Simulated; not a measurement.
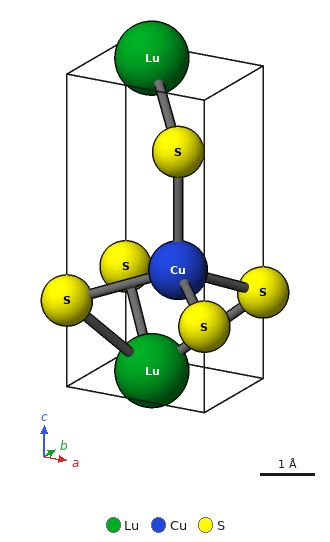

Fig. 1: The structure as given in the input (ball-and-stick view of the cell of the calculation, seen slightly off an axis). An atom can appear more than once, as a periodic image.

## Phonon calculation of LuCuS₂ (part 1 of 2)

System: LuCuS₂ (4 atoms in the cell).
Method: DFT, PBEsol, plane waves, PAW, no spin polarisation.

The structure derives from a Materials Project entry.

What the program printed
```
Warning: basis.xc_grid 1: finite-displacement phonons take 2 at the least, and a number is run as typed, so the frequencies can be off (the most seen under PBE on the dense box: 3.5 cm⁻¹ on norm-conserving files, 3.4 on jth PAW datasets in Kresse and Joubert's form of PAW). See basis.xc_grid, § Limitations, in the input reference
band count auto-derived: 35 (N_el = 56.0; filled up to band 28; 34 by the electrons, moments and atoms)
Engine: dft, aarch64-unknown-linux-gnu
Pseudopotentials: kind: paw
Pseudopotential: Lu, paw, valence charge 25, recommended cutoff 420 eV (normal), Lu.paw
Pseudopotential: Cu, paw, valence charge 19, recommended cutoff 420 eV (normal), Cu.paw
Pseudopotential: S, paw, valence charge 6, recommended cutoff 420 eV (normal), S.paw
Functional definition: PBEsol
  exchange = pbesol_x
  correlation = pbesol_c
Crystal: 4 atoms, lattice volume = 73.364 Å³
Basis set: ecut = 420 eV, 1423 PW (Γ)
Bands: 35, of which v1, the nominal top of the filled ones, is band 28 counted from 1 (27 counted from 0)
Symmetry: 6 space group operations
k-points: 24 of 144 (time reversal used)
Non-local potential: Lu, projectors of the file, l = 0: 3, l = 1: 2, l = 2: 2, l = 3: 3
Non-local potential: Cu, projectors of the file, l = 0: 3, l = 1: 2, l = 2: 3, l = 3: 1
Non-local potential: S, projectors of the file, l = 0: 2, l = 1: 2, l = 2: 2
PAW form: soft (Blöchl's): semilocal exchange-correlation on the pseudo side does not see the compensation charge
PAW frozen core: Lu, regenerated for the run's functional, and the local potential with it (the file was generated under x = pbe(κ = 0.804, μ = 0.2195149727645171), c = pbe(β = 0.06672455060314922))
PAW frozen core: Cu, regenerated for the run's functional, and the local potential with it (the file was generated under x = pbe(κ = 0.804, μ = 0.2195149727645171), c = pbe(β = 0.06672455060314922))
PAW frozen core: S, regenerated for the run's functional, and the local potential with it (the file was generated under x = pbe(κ = 0.804, μ = 0.2195149727645171), c = pbe(β = 0.06672455060314922))
PAW one-centre angular grid: Lu, 590 points (default); XC on 64 Gauss nodes
PAW one-centre angular grid: Cu, 590 points (default); XC on 64 Gauss nodes
PAW one-centre angular grid: S, 110 points (default); XC on 64 Gauss nodes
Initial density: superposition of atomic densities (neutral atoms: chi_scale 0, normalization atom), corrected by the library's trained network
Initial wavefunctions: pseudopotential atomic-orbital guess
Functional: x = pbesol(κ = 0.804, μ = 0.12345679012345678), c = pbesol(β = 0.046)
SCF iter   1: F=—  HF=-22975.598768 eV  |F-HF|=—  |Δ(HF+E_count)|=         —  Δρ=1.18e-2  dr2=8.14e-2  ethr=1.77e-3  ⟨swp⟩=6.2  Hψ=4249  notcnv=0
preconditioner: auto → Resta (q_TF=auto, 2.608 Å⁻¹)  ε∞=7.1  [insulator: Δε(μ)=1.008 eV  Ē_g=11.895 eV  n_scr=22 (ndim 8)  ℏωp=29.4 eV  f_vac=0.055  ε∞_Penn≈7.1]
SCF iter   2: F=—  HF=-22975.595478 eV  |F-HF|=—  |Δ(HF+E_count)|=   3.29e-3  Δρ=1.06e-2  dr2=5.51e-2  ethr=1.45e-4  ⟨swp⟩=3.0  Hψ=2020  notcnv=0  defer=41
SCF iter   3: F=—  HF=-22975.582898 eV  |F-HF|=—  |Δ(HF+E_count)|=   1.26e-2  Δρ=2.92e-3  dr2=6.07e-3  ethr=9.85e-5  ⟨swp⟩=2.8  Hψ=1606  notcnv=0  defer=41
SCF iter   4: F=—  HF=-22975.581754 eV  |F-HF|=—  |Δ(HF+E_count)|=   1.14e-3  Δρ=6.86e-4  dr2=3.79e-4  ethr=1.08e-5  ⟨swp⟩=3.0  Hψ=1914  notcnv=0  defer=41
SCF iter   5: F=—  HF=-22975.581705 eV  |F-HF|=—  |Δ(HF+E_count)|=   4.89e-5  Δρ=3.58e-4  dr2=1.04e-4  ethr=6.77e-7  ⟨swp⟩=3.0  Hψ=1698  notcnv=0  defer=41
SCF iter   6: F=—  HF=-22975.581719 eV  |F-HF|=—  |Δ(HF+E_count)|=   1.36e-5  Δρ=1.19e-4  dr2=1.60e-5  ethr=1.86e-7  ⟨swp⟩=3.0  Hψ=1558  notcnv=0  defer=41
SCF iter   7: F=—  HF=-22975.581732 eV  |F-HF|=—  |Δ(HF+E_count)|=   1.27e-5  Δρ=9.88e-5  dr2=4.58e-6  ethr=2.86e-8  ⟨swp⟩=3.1  Hψ=1676  notcnv=0  defer=41
SCF iter   8: F=—  HF=-22975.581734 eV  |F-HF|=—  |Δ(HF+E_count)|=   1.91e-6  Δρ=2.91e-5  dr2=9.36e-7  ethr=8.18e-9  ⟨swp⟩=3.0  Hψ=1593  notcnv=0  defer=41
SCF iter   9: F=—  HF=-22975.581734 eV  |F-HF|=—  |Δ(HF+E_count)|=   1.25e-7  Δρ=1.03e-5  dr2=4.95e-8  ethr=1.67e-9  ⟨swp⟩=3.9  Hψ=1738  notcnv=0  defer=41
SCF iter  10: F=—  HF=-22975.581734 eV  |F-HF|=—  |Δ(HF+E_count)|=   1.78e-8  Δρ=4.36e-6  dr2=8.50e-9  ethr=8.84e-11  ⟨swp⟩=3.8  Hψ=1643  notcnv=0  defer=41
SCF iter  11: F=—  HF=-22975.581734 eV  |F-HF|=—  |Δ(HF+E_count)|=  5.46e-10  Δρ=5.05e-7  dr2=1.48e-10  ethr=1.52e-11  ⟨swp⟩=3.2  Hψ=1686  notcnv=0  defer=41
SCF iter  12: F=-22975.581734 eV  HF=-22975.581734 eV  |F-HF|=1.46e-11  |Δ(HF+E_count)|=  7.28e-11  Δρ=1.55e-7  dr2=1.43e-11  ethr=1.00e-12  ⟨swp⟩=6.2  Hψ=4291  notcnv=0
SCF 1 converged in 12 iterations: F = -22975.581734 eV  dr2 = 1.43e-11
  greatest PAW one-centre occupation: 1.000 electrons in one spin orbital (limit 2), on the Cu atom at site 1 (counted from 0), in its partial waves of l = 0
Symmetry: 2 space group operations
k-points: 47 of 144 (time reversal used)
Initial density: handed on by an earlier stage of this run
Initial wavefunctions: those handed on with the density
iter 1 solved again at ethr=1.15e-8 eV; its pass at ethr=3.10e-3 eV (dr2=6.43e-6 eV) is discarded
SCF iter   1: F=—  HF=-22975.581704 eV  |F-HF|=—  |Δ(HF+E_count)|=         —  Δρ=1.03e-4  dr2=6.79e-6  ethr=1.15e-8  ⟨swp⟩=4.9  Hψ=9075  notcnv=0  defer=73
preconditioner: auto → Resta (q_TF=auto, 2.608 Å⁻¹)  ε∞=7.1  [insulator: Δε(μ)=1.129 eV  Ē_g=11.933 eV  n_scr=22 (ndim 8)  ℏωp=29.4 eV  f_vac=0.050  ε∞_Penn≈7.1]
SCF iter   2: F=—  HF=-22975.581707 eV  |F-HF|=—  |Δ(HF+E_count)|=   3.62e-6  Δρ=6.39e-5  dr2=2.79e-6  ethr=1.15e-8  ⟨swp⟩=2.8  Hψ=2338  notcnv=0  defer=73
SCF iter   3: F=—  HF=-22975.581712 eV  |F-HF|=—  |Δ(HF+E_count)|=   4.26e-6  Δρ=6.83e-5  dr2=2.30e-6  ethr=4.98e-9  ⟨swp⟩=3.0  Hψ=3043  notcnv=0  defer=73
SCF iter   4: F=—  HF=-22975.581711 eV  |F-HF|=—  |Δ(HF+E_count)|=   4.88e-7  Δρ=1.08e-5  dr2=6.44e-8  ethr=4.11e-9  ⟨swp⟩=3.0  Hψ=2965  notcnv=0  defer=73
SCF iter   5: F=—  HF=-22975.581711 eV  |F-HF|=—  |Δ(HF+E_count)|=   2.45e-9  Δρ=3.98e-6  dr2=9.09e-9  ethr=1.15e-10  ⟨swp⟩=3.1  Hψ=3776  notcnv=0  defer=73
SCF iter   6: F=—  HF=-22975.581711 eV  |F-HF|=—  |Δ(HF+E_count)|=   8.61e-9  Δρ=2.23e-6  dr2=3.33e-9  ethr=1.62e-11  ⟨swp⟩=3.9  Hψ=4035  notcnv=0  defer=73
SCF iter   7: F=—  HF=-22975.581711 eV  |F-HF|=—  |Δ(HF+E_count)|=  2.95e-10  Δρ=8.55e-7  dr2=5.31e-10  ethr=5.95e-12  ⟨swp⟩=3.0  Hψ=3247  notcnv=0  defer=73
SCF iter   8: F=—  HF=-22975.581711 eV  |F-HF|=—  |Δ(HF+E_count)|=  2.55e-11  Δρ=2.94e-7  dr2=7.61e-11  ethr=1.00e-12  ⟨swp⟩=3.0  Hψ=3342  notcnv=0  defer=73
SCF iter   9: F=—  HF=-22975.581711 eV  |F-HF|=—  |Δ(HF+E_count)|=  1.46e-11  Δρ=9.24e-8  dr2=8.66e-12  ethr=1.00e-12  ⟨swp⟩=2.0  Hψ=1965  notcnv=0  defer=73
SCF iter  10: F=-22975.581711 eV  HF=-22975.581711 eV  |F-HF|=3.64e-12  |Δ(HF+E_count)|=  3.64e-12  Δρ=6.89e-8  dr2=2.69e-12  ethr=1.00e-12  ⟨swp⟩=7.1  Hψ=9623  notcnv=0
SCF 2 converged in 10 iterations: F = -22975.581711 eV  dr2 = 2.69e-12
iter 1 solved again at ethr=1.00e-12 eV; its pass at ethr=3.10e-3 eV (dr2=2.00e-10 eV) is discarded
SCF iter   1: F=—  HF=-22975.581712 eV  |F-HF|=—  |Δ(HF+E_count)|=         —  Δρ=6.18e-7  dr2=1.71e-10  ethr=1.00e-12  ⟨swp⟩=5.4  Hψ=10227  notcnv=0  defer=73
preconditioner: auto → Resta (q_TF=auto, 2.608 Å⁻¹)  ε∞=7.1  [insulator: Δε(μ)=1.133 eV  Ē_g=11.932 eV  n_scr=22 (ndim 8)  ℏωp=29.4 eV  f_vac=0.050  ε∞_Penn≈7.1]
SCF iter   2: F=—  HF=-22975.581712 eV  |F-HF|=—  |Δ(HF+E_count)|=    0.00e0  Δρ=4.27e-7  dr2=9.14e-11  ethr=1.00e-12  ⟨swp⟩=2.7  Hψ=2603  notcnv=0  defer=73
SCF iter   3: F=—  HF=-22975.581712 eV  |F-HF|=—  |Δ(HF+E_count)|=  7.28e-12  Δρ=3.07e-7  dr2=4.64e-11  ethr=1.00e-12  ⟨swp⟩=2.7  Hψ=2666  notcnv=0  defer=73
SCF iter   4: F=—  HF=-22975.581712 eV  |F-HF|=—  |Δ(HF+E_count)|=  3.64e-12  Δρ=1.17e-7  dr2=9.10e-12  ethr=1.00e-12  ⟨swp⟩=7.0  Hψ=11113  notcnv=0
SCF iter   5: F=-22975.581712 eV  HF=-22975.581712 eV  |F-HF|=7.28e-12  |Δ(HF+E_count)|=  3.64e-12  Δρ=4.03e-8  dr2=1.48e-12  ethr=1.00e-12  ⟨swp⟩=7.0  Hψ=8901  notcnv=0
SCF 3 converged in 5 iterations: F = -22975.581712 eV  dr2 = 1.48e-12
iter 1 solved again at ethr=7.07e-8 eV; its pass at ethr=3.10e-3 eV (dr2=3.96e-5 eV) is discarded
SCF iter   1: F=—  HF=-22975.581722 eV  |F-HF|=—  |Δ(HF+E_count)|=         —  Δρ=2.62e-4  dr2=4.86e-5  ethr=7.07e-8  ⟨swp⟩=4.1  Hψ=9378  notcnv=0  defer=73
preconditioner: auto → Resta (q_TF=auto, 2.608 Å⁻¹)  ε∞=7.1  [insulator: Δε(μ)=1.133 eV  Ē_g=11.933 eV  n_scr=22 (ndim 8)  ℏωp=29.4 eV  f_vac=0.050  ε∞_Penn≈7.1]
SCF iter   2: F=—  HF=-22975.581711 eV  |F-HF|=—  |Δ(HF+E_count)|=   1.15e-5  Δρ=1.22e-4  dr2=8.71e-6  ethr=7.07e-8  ⟨swp⟩=3.0  Hψ=3185  notcnv=0  defer=73
SCF iter   3: F=—  HF=-22975.581704 eV  |F-HF|=—  |Δ(HF+E_count)|=   6.54e-6  Δρ=1.47e-4  dr2=9.67e-6  ethr=1.56e-8  ⟨swp⟩=4.1  Hψ=3692  notcnv=0  defer=73
SCF iter   4: F=—  HF=-22975.581708 eV  |F-HF|=—  |Δ(HF+E_count)|=   3.60e-6  Δρ=4.79e-5  dr2=6.32e-7  ethr=1.56e-8  ⟨swp⟩=3.0  Hψ=3315  notcnv=0  defer=73
SCF iter   5: F=—  HF=-22975.581708 eV  |F-HF|=—  |Δ(HF+E_count)|=   4.93e-7  Δρ=4.64e-6  dr2=1.09e-8  ethr=1.13e-9  ⟨swp⟩=4.0  Hψ=3789  notcnv=0  defer=73
SCF iter   6: F=—  HF=-22975.581708 eV  |F-HF|=—  |Δ(HF+E_count)|=   1.29e-9  Δρ=2.30e-6  dr2=3.48e-9  ethr=1.96e-11  ⟨swp⟩=4.0  Hψ=4507  notcnv=0  defer=73
SCF iter   7: F=—  HF=-22975.581708 eV  |F-HF|=—  |Δ(HF+E_count)|=   1.89e-9  Δρ=1.40e-6  dr2=1.41e-9  ethr=6.21e-12  ⟨swp⟩=3.7  Hψ=4182  notcnv=0  defer=73
SCF iter   8: F=—  HF=-22975.581708 eV  |F-HF|=—  |Δ(HF+E_count)|=  1.89e-10  Δρ=3.74e-7  dr2=1.46e-10  ethr=2.52e-12  ⟨swp⟩=3.0  Hψ=3256  notcnv=0  defer=73
SCF iter   9: F=—  HF=-22975.581708 eV  |F-HF|=—  |Δ(HF+E_count)|=  5.09e-11  Δρ=1.53e-7  dr2=2.17e-11  ethr=1.00e-12  ⟨swp⟩=3.1  Hψ=2825  notcnv=0  defer=73
SCF iter  10: F=-22975.581708 eV  HF=-22975.581708 eV  |F-HF|=7.28e-12  |Δ(HF+E_count)|=    0.00e0  Δρ=7.96e-8  dr2=3.47e-12  ethr=1.00e-12  ⟨swp⟩=7.6  Hψ=9974  notcnv=0
SCF 4 converged in 10 iterations: F = -22975.581708 eV  dr2 = 3.47e-12
iter 1 solved again at ethr=2.44e-12 eV; its pass at ethr=3.10e-3 eV (dr2=1.36e-9 eV) is discarded
SCF iter   1: F=—  HF=-22975.581709 eV  |F-HF|=—  |Δ(HF+E_count)|=         —  Δρ=2.95e-6  dr2=1.20e-9  ethr=2.44e-12  ⟨swp⟩=5.7  Hψ=11050  notcnv=0  defer=73
preconditioner: auto → Resta (q_TF=auto, 2.608 Å⁻¹)  ε∞=7.1  [insulator: Δε(μ)=1.131 eV  Ē_g=11.932 eV  n_scr=22 (ndim 8)  ℏωp=29.4 eV  f_vac=0.050  ε∞_Penn≈7.1]
SCF iter   2: F=—  HF=-22975.581709 eV  |F-HF|=—  |Δ(HF+E_count)|=  1.96e-10  Δρ=1.45e-6  dr2=2.51e-10  ethr=2.14e-12  ⟨swp⟩=3.3  Hψ=3184  notcnv=0  defer=73
SCF iter   3: F=—  HF=-22975.581709 eV  |F-HF|=—  |Δ(HF+E_count)|=  2.91e-11  Δρ=7.25e-7  dr2=1.19e-10  ethr=1.00e-12  ⟨swp⟩=3.0  Hψ=3169  notcnv=0  defer=73
SCF iter   4: F=—  HF=-22975.581709 eV  |F-HF|=—  |Δ(HF+E_count)|=  3.27e-11  Δρ=2.08e-7  dr2=1.98e-11  ethr=1.00e-12  ⟨swp⟩=3.0  Hψ=2761  notcnv=0  defer=73
SCF iter   5: F=—  HF=-22975.581709 eV  |F-HF|=—  |Δ(HF+E_count)|=  3.64e-12  Δρ=1.44e-7  dr2=1.06e-11  ethr=1.00e-12  ⟨swp⟩=7.8  Hψ=10292  notcnv=0
SCF iter   6: F=-22975.581709 eV  HF=-22975.581709 eV  |F-HF|=7.28e-12  |Δ(HF+E_count)|=    0.00e0  Δρ=3.86e-8  dr2=1.10e-12  ethr=1.00e-12  ⟨swp⟩=7.0  Hψ=9170  notcnv=0
SCF 5 converged in 6 iterations: F = -22975.581709 eV  dr2 = 1.10e-12
iter 1 solved again at ethr=7.16e-8 eV; its pass at ethr=3.10e-3 eV (dr2=4.01e-5 eV) is discarded
```

The run behind this took 1.9 min (wall time) on one thread of Arm Neoverse V1, with a peak memory of 0.4 GiB. Launch command: `dft run input.yaml --threads 1 --pin off --max-ram 3072MiB --backend cpu --events-out ev --progress --plain --runs-dir out`. The host was shared, and the program was a development build.
